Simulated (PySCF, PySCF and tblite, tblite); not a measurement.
# C₃H₅NO: conformers and averaged spectra, part 3 of 3

PySCF and tblite. Atoms count from 0. Earlier steps stand in the parts before.

## 13. The ensemble: properties at WP04/pcSseg-2

The job: settings as JSON, then the geometry in Å.

```
{"job": {"study": "conf", "smiles": "C=CC(N)=O", "search": {"seed": 2753, "n_embed": 90, "ff_keep": 18, "window": 3.0, "nmax": 8, "temps": [250, 273.15, 298.15, 323.15, 373.15], "t_ref": 298.15, "order": 0.001, "geom": true}, "level": {"nmr": {"xc": "WP04", "basis": "pcSseg-2"}, "sp": {"xc": "CAM-B3LYP", "basis": "def2-TZVP"}, "j": {"xc": "B3LYP", "basis": "pcJ-1", "top": 4}, "uv": {"xc": "PBE0", "basis": "def2-SVPD", "nstates": 8, "ntriplets": 0, "top": 4}}, "kind": "conf"}, "charge": 0, "multiplicity": 1}
C      1.793093    -0.237992    -0.239914
C      0.602016    -0.275781     0.357095
C     -0.526917     0.547162    -0.175459
N     -1.687512     0.432769     0.525229
O     -0.418455     1.259022    -1.154199
H      2.641426    -0.824316     0.120065
H      1.924980     0.401309    -1.118509
H      0.429723    -0.903568     1.238367
H     -2.486442     0.972122     0.219692
H     -1.771701    -0.148514     1.345044
```

What it wrote:

```text
conformer  sym    E(xTB)   E(DFT)   G(298.15 K)  weight  dipole/D
    1     Cs      0.000    0.000    0.000   0.8588    3.692
    2     C1      1.036    1.397    1.070   0.1412    3.974

mean shielding (ppm) by class
class atoms           250 K   273.15 K   298.15 K   323.15 K   373.15 K
  0 C  0              32.26     32.509     32.778     33.042     33.538
  1 C  1              33.27     33.076     32.866      32.66     32.274
  2 C  2              1.496      1.424      1.345      1.268      1.124
  3 N  3            137.176    137.312    137.459    137.603    137.873
  4 O  4            -58.637    -59.786    -61.032    -62.254     -64.55
  5 H  5              25.94     25.943     25.946      25.95     25.956
  6 H  6             24.971     24.998     25.027     25.055     25.108
  7 H  7             25.715      25.71     25.704     25.698     25.687
  8 H  8,9           26.826     26.822     26.819     26.815     26.809
```

Wall time 1.9 min (1 thread of Arm Neoverse V1, shared host). This counts the runs that the step sums up.

The search (ETKDG and KDG, MMFF94s, GFN2-xTB) embedded 90 structures, kept 2 distinct ones after the force field and 2 after xTB; 2 were carried on (window 3.0 kcal/mol at the search's own energies). Energies: CAM-B3LYP/def2-TZVP with D3(BJ).

The conformers at 298 K:

```csv
no.,group,mirror pair,ΔE xTB,ΔE DFT,ΔG,weight (%),μ (D),C0–C1–C2–O4 (°),O4–C2–N3–H8 (°),"A, B, C (GHz)"
1,Cs,no,0.00,0.00,0.00,85.9,3.69,1,-1,"10.78, 4.25, 3.05"
2,C1,yes,1.04,1.40,1.07,14.1,3.97,-152,-165,"10.00, 4.30, 3.07"
```

Energies in kcal/mol. ΔG holds xTB vibrations and rotation, symmetry numbers and mirror pairs.

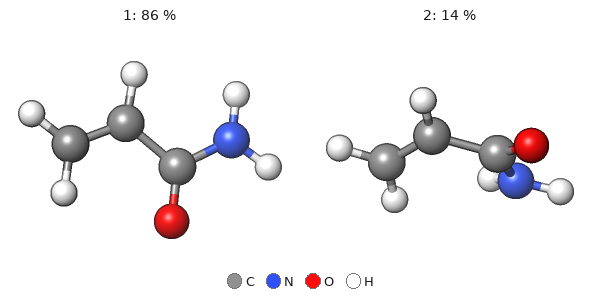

The conformers with their weights.

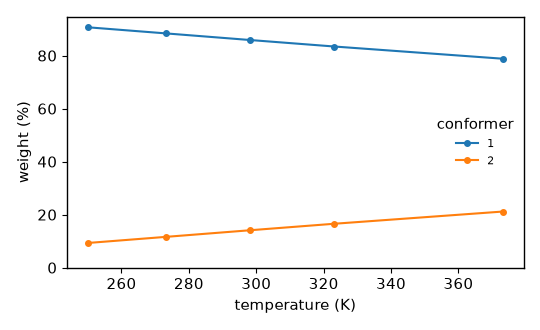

Weights against temperature.

How the weights hang on the way they are made:

```csv
scheme,1,2,mean μ (D)
DFT free energy,86,14,3.73
"DFT energy, symmetry counted",84,16,3.74
DFT energy alone,91,9,3.72
"xTB energy, symmetry counted",74,26,3.77
xTB free energy,77,23,3.76
lowest conformer only,100,0,3.69
equal weights,50,50,3.83
```

Shifts against references run at the same level (1H TMS 31.61, 13C TMS 172.1, 15N NH3 244.7, 17O H2O 314.1 ppm of shielding), by class of atoms, at 298 K:

```csv
atoms,environment,no. 1,no. 2,average,measured
C2,amide carbonyl carbon,170.3,173.5,170.8,–
C0,β carbon of a C=C–C=O unit,140.8,130.1,139.3,–
C1,α carbon of a C=C–C=O unit,138.0,146.5,139.2,–
H6,hydrogen on a β carbon of a C=C–C=O unit,6.75,5.60,6.58,6.17
H7,hydrogen on an α carbon of a C=C–C=O unit,5.87,6.11,5.91,6.48
H5,hydrogen on a β carbon of a C=C–C=O unit,5.68,5.55,5.66,5.71
"H8, H9",hydrogen on an amide-type nitrogen,4.77,4.91,4.79,–
N3,amide-type nitrogen,108.1,102.2,107.3,–
O4,amide-type carbonyl oxygen,368.0,417.9,375.1,–
```

Measured: solution, not stated per compound (mostly CDCl3 or CCl4); Pretsch, Buehlmann, Badertscher, Structure Determination of Organic Compounds, 4th ed. (2009).

Couplings (Hz, B3LYP/pcJ-1; one pair named for each class), from conformers that hold 100 % of the weight:

```csv
pair,bonds,no. 1,no. 2,average
C0–H6,1,173.3,163.7,172.0
C0–H5,1,169.2,172.0,169.6
C1–H7,1,161.8,172.0,163.2
N3–H8,1,-95.7,-94.1,-95.5
C0–C1,1,78.0,72.3,77.2
C1–C2,1,66.2,66.6,66.3
C2–O4,1,28.3,28.4,28.3
C2–N3,1,-18.4,-16.8,-18.2
C1–N3,2,-13.2,-12.0,-13.1
H8–H9,2,7.3,6.0,7.1
C2–H7,2,6.8,2.7,6.2
C1–H6,2,-3.9,-2.1,-3.6
C1–O4,2,-3.0,-5.3,-3.3
H5–H6,2,3.0,0.9,2.7
C2–H8,2,2.8,1.9,2.6
N3–O4,2,0.8,0.4,0.7
H6–H7,3,17.6,19.9,18.0
C2–H5,3,12.6,13.5,12.7
H5–H7,3,10.8,12.5,11.0
C2–H6,3,7.8,7.2,7.7
C1–H8,3,4.8,3.6,4.7
C0–O4,3,-2.1,-2.6,-2.2
C0–N3,3,-1.6,0.5,-1.3
O4–H7,3,-1.4,-0.8,-1.3
C0–H8,4,1.3,0.1,1.1
```

Effective distances for nuclear Overhauser effects, ⟨r⁻⁶⟩^(−1/6) over all pairs of two classes (Å): H5···H6 1.88; H5···H7 2.48; H7···H8 2.64; H6···H7 3.08; H6···H8 3.41.

Lowest and brightest singlet by conformer (PBE0/def2-SVPD): no. 1 4.62 and 6.57 eV; no. 2 4.58 and 6.63 eV.

## 14. Shieldings, conformer 1: PBE0/pcSseg-1 in tetrahydrofuran

The job: settings as JSON, then the geometry in Å.

```
{"job": {"xc": "PBE0", "basis": "pcSseg-1", "solvent": "tetrahydrofuran", "grid": 3, "kind": "nmr", "pop": false}, "charge": 0, "multiplicity": 1}
C      1.793093    -0.237992    -0.239914
C      0.602016    -0.275781     0.357095
C     -0.526917     0.547162    -0.175459
N     -1.687512     0.432769     0.525229
O     -0.418455     1.259022    -1.154199
H      2.641426    -0.824316     0.120065
H      1.924980     0.401309    -1.118509
H      0.429723    -0.903568     1.238367
H     -2.486442     0.972122     0.219692
H     -1.771701    -0.148514     1.345044
```

What it wrote:

```text
coarse grid: 8512 points
cycle   1  E = -246.8396282888  dE =  7.205e-01  |g| = 8.021e-01  |ddm| = 2.793e+00
cycle   2  E = -246.5206700404  dE =  3.190e-01  |g| = 1.515e+00  |ddm| = 2.155e+00
cycle   3  E = -246.9573583181  dE = -4.367e-01  |g| = 1.716e-01  |ddm| = 1.612e+00
cycle   4  E = -246.9631862857  dE = -5.828e-03  |g| = 5.701e-02  |ddm| = 1.396e-01
cycle   5  E = -246.9637596142  dE = -5.733e-04  |g| = 1.765e-02  |ddm| = 3.715e-02
cycle   6  E = -246.9638328709  dE = -7.326e-05  |g| = 2.604e-03  |ddm| = 1.350e-02
cycle   7  E = -246.9638342175  dE = -1.347e-06  |g| = 7.598e-04  |ddm| = 2.048e-03
final grid: 119384 points
cycle   8  E = -247.0010383974  dE = -9.375e-06  |g| = 1.081e-02  |ddm| = 1.925e-02
cycle   9  E = -247.0009876892  dE =  5.071e-05  |g| = 1.981e-02  |ddm| = 2.167e-02
cycle  10  E = -247.0010609631  dE = -7.327e-05  |g| = 1.508e-03  |ddm| = 1.498e-02
cycle  11  E = -247.0010614731  dE = -5.100e-07  |g| = 1.292e-04  |ddm| = 1.159e-03
cycle  12  E = -247.0010614740  dE = -9.640e-10  |g| = 1.187e-04  |ddm| = 1.862e-04
cycle  13  E = -247.0010614775  dE = -3.515e-09  |g| = 1.868e-05  |ddm| = 9.467e-05
cycle  14  E = -247.0010614776  dE = -7.140e-11  |g| = 6.767e-06  |ddm| = 1.799e-05
converged SCF energy = -247.0010614776

GIAO shielding tensors (ppm)
atom      isotropic    diamagn.    paramagn.     s11        s22        s33       span
  0 C       44.902     254.071    -209.169    -81.915     42.781    173.839    255.754
  1 C       47.415     258.425    -211.010    -70.156     68.021    144.379    214.535
  2 C       18.111     244.641    -226.530    -66.710     23.493     97.550    164.261
  3 N      143.146     323.422    -180.276     47.326    151.633    230.479    183.154
  4 O      -10.144     403.453    -413.596   -251.337   -138.861    359.767    611.104
  5 H       25.015      28.533      -3.518     22.316     24.765     27.965      5.649
  6 H       24.400      30.169      -5.769     21.134     23.750     28.316      7.182
  7 H       25.008      32.035      -7.027     22.865     23.535     28.623      5.758
  8 H       26.388      29.767      -3.379     22.486     22.819     33.859     11.373
  9 H       25.904      31.731      -5.827     21.516     24.591     31.606     10.090
```

Run time: 8.4 s. Hardware: 1 thread of Arm Neoverse V1, shared host; peak memory 0.63 GiB.

Key values: HOMO -7.69 eV, LUMO -1.02 eV; dipole 4.60 D.

## 15. Shieldings, conformer 2: PBE0/pcSseg-1 in tetrahydrofuran

The job: settings as JSON, then the geometry in Å.

```
{"job": {"xc": "PBE0", "basis": "pcSseg-1", "solvent": "tetrahydrofuran", "grid": 3, "kind": "nmr", "pop": false}, "charge": 0, "multiplicity": 1}
C     -1.513454    -0.327274     0.055034
C     -0.644616     0.591192    -0.372641
C      0.812140     0.628693    -0.043214
N      1.392445    -0.568397     0.252841
O      1.419747     1.680515    -0.020114
H     -2.577884    -0.258037    -0.184094
H     -1.205466    -1.167365     0.685897
H     -0.977732     1.457767    -0.951268
H      0.947546    -1.443152     0.017936
H      2.386821    -0.567111     0.439667
```

What it wrote:

```text
coarse grid: 8512 points
cycle   1  E = -246.8385259664  dE =  7.136e-01  |g| = 7.963e-01  |ddm| = 2.791e+00
cycle   2  E = -246.5286621757  dE =  3.099e-01  |g| = 1.497e+00  |ddm| = 1.913e+00
cycle   3  E = -246.9537805168  dE = -4.251e-01  |g| = 1.750e-01  |ddm| = 1.422e+00
cycle   4  E = -246.9599079524  dE = -6.127e-03  |g| = 5.666e-02  |ddm| = 1.468e-01
cycle   5  E = -246.9604759641  dE = -5.680e-04  |g| = 1.764e-02  |ddm| = 3.932e-02
cycle   6  E = -246.9605486875  dE = -7.272e-05  |g| = 3.098e-03  |ddm| = 1.406e-02
cycle   7  E = -246.9605503427  dE = -1.655e-06  |g| = 1.467e-03  |ddm| = 2.753e-03
final grid: 119384 points
cycle   8  E = -246.9980521460  dE = -9.121e-06  |g| = 1.176e-02  |ddm| = 1.987e-02
cycle   9  E = -246.9979881133  dE =  6.403e-05  |g| = 2.198e-02  |ddm| = 2.256e-02
cycle  10  E = -246.9980790462  dE = -9.093e-05  |g| = 1.478e-03  |ddm| = 1.551e-02
cycle  11  E = -246.9980795182  dE = -4.720e-07  |g| = 1.457e-04  |ddm| = 1.119e-03
cycle  12  E = -246.9980795213  dE = -3.085e-09  |g| = 9.560e-05  |ddm| = 1.594e-04
cycle  13  E = -246.9980795233  dE = -2.046e-09  |g| = 2.556e-05  |ddm| = 7.047e-05
cycle  14  E = -246.9980795235  dE = -1.431e-10  |g| = 8.919e-06  |ddm| = 2.626e-05
converged SCF energy = -246.9980795235

GIAO shielding tensors (ppm)
atom      isotropic    diamagn.    paramagn.     s11        s22        s33       span
  0 C       50.457     255.975    -205.518    -71.209     55.378    167.202    238.411
  1 C       41.836     256.270    -214.434    -68.342     57.957    135.894    204.236
  2 C       14.137     244.771    -230.634    -70.362     15.708     97.064    167.425
  3 N      151.249     324.529    -173.280     51.997    164.463    237.287    185.290
  4 O      -62.054     401.315    -463.369   -334.804   -174.668    323.310    658.113
  5 H       25.063      28.445      -3.382     22.806     24.520     27.862      5.056
  6 H       24.998      31.229      -6.231     21.793     24.491     28.711      6.919
  7 H       25.137      30.234      -5.098     23.423     23.905     28.082      4.659
  8 H       25.594      32.831      -7.238     20.905     25.039     30.837      9.932
  9 H       26.537      30.041      -3.504     22.524     22.963     34.125     11.601
```

Wall time 8.4 s (1 thread of Arm Neoverse V1, shared host); peak memory 0.62 GiB.

Key values: HOMO -7.63 eV, LUMO -1.03 eV; dipole 4.97 D.

## 16. The ensemble: properties at PBE0/pcSseg-1 in tetrahydrofuran

The job: settings as JSON, then the geometry in Å.

```
{"job": {"study": "conf", "smiles": "C=CC(N)=O", "search": {"seed": 2753, "n_embed": 90, "ff_keep": 18, "window": 3.0, "nmax": 8, "temps": [250, 273.15, 298.15, 323.15, 373.15], "t_ref": 298.15, "order": 0.001, "geom": true}, "level": {"nmr": {"xc": "PBE0", "basis": "pcSseg-1", "solvent": "tetrahydrofuran", "grid": 3}, "change": "PBE0/pcSseg-1; solvent tetrahydrofuran; grid level 3", "top": 4}, "kind": "conf"}, "charge": 0, "multiplicity": 1}
C      1.793093    -0.237992    -0.239914
C      0.602016    -0.275781     0.357095
C     -0.526917     0.547162    -0.175459
N     -1.687512     0.432769     0.525229
O     -0.418455     1.259022    -1.154199
H      2.641426    -0.824316     0.120065
H      1.924980     0.401309    -1.118509
H      0.429723    -0.903568     1.238367
H     -2.486442     0.972122     0.219692
H     -1.771701    -0.148514     1.345044
```

What it wrote:

```text
conformer  sym    E(xTB)   E(DFT)   G(298.15 K)  weight  dipole/D
    1     Cs      0.000    0.000    0.000   0.9216    4.597
    2     C1      1.036    1.787    1.460   0.0784    4.965

mean shielding (ppm) by class
class atoms           250 K   273.15 K   298.15 K   323.15 K   373.15 K
  0 C  0              45.15     45.236     45.337     45.443     45.662
  1 C  1             47.165     47.079     46.978     46.871     46.651
  2 C  2             17.933     17.872       17.8     17.723     17.567
  3 N  3            143.508    143.633    143.781    143.936    144.255
  4 O  4            -12.464    -13.267    -14.211    -15.207    -17.249
  5 H  5             25.017     25.018     25.019      25.02     25.022
  6 H  6             24.426     24.436     24.447     24.458     24.482
  7 H  7             25.014     25.016     25.018     25.021     25.026
  8 H  8,9           26.143     26.141      26.14     26.138     26.135
```

It took 17 s on 1 thread of Arm Neoverse V1, shared host. This counts the runs that the step sums up.

Against the first level, at 298 K (shifts, ppm; largest changes first):

```csv
atoms,WP04/pcSseg-2,PBE0/pcSseg-1 in tetrahydrofuran,change
O4,375.1,356.0,-19.1
N3,107.3,124.3,+17.0
C2,170.8,167.5,-3.3
C1,139.2,138.3,-0.9
C0,139.3,139.9,+0.6
H5,5.66,6.23,+0.56
H7,5.91,6.23,+0.32
"H8, H9",4.79,5.10,+0.31
H6,6.58,6.80,+0.21
```

Weights: from CAM-B3LYP/def2-TZVP energies 1: 86 %, 2: 14 %; from PBE0/pcSseg-1 in tetrahydrofuran energies 1: 92 %, 2: 8 % (with a dispersion term where the level has one and the same thermal terms, so they don't follow from the SCF energies alone). Times: 1.9 min and 17 s.

## 17. Results

What follows sums up all 3 parts.

| quantity | value |
| --- | --- |
| conformers | 2; the first in weight is no. 1 (Cs), 86 % at 298 K |
| root-mean-square dipole | 3.73 D |
| averaged 13C shifts (WP04/pcSseg-2) | 170.8, 139.3, 139.2 ppm |
| averaged 1H shifts (WP04/pcSseg-2) | 6.58, 5.91, 5.66, 4.79 ppm |

At 298 K conformer 1 holds 86 % of the ensemble (91 % at 250 K, 79 % at 373 K). Among conformers over 5 %, H6 differs by 1.15 ppm, while the average moves by 0.14 ppm from 250 to 373 K. Against 3 measured 1H shifts the average misses by 0.34 ppm, the leading conformer alone by 0.40 ppm. Vibration and solvent are missing from the shifts, so part of that gap is not the functional's. Where an open-chain amide-type bond turns slowly on the NMR time scale, such averages don't hold. Protons on O, N, S or Se exchange and bind to solvent, so their values hold for the lone molecule only. Between WP04/pcSseg-2 and PBE0/pcSseg-1 in tetrahydrofuran, O4 changes most, by 19.1 ppm; the energies behind both averages, dispersion terms included where typed, rank the same conformer first.
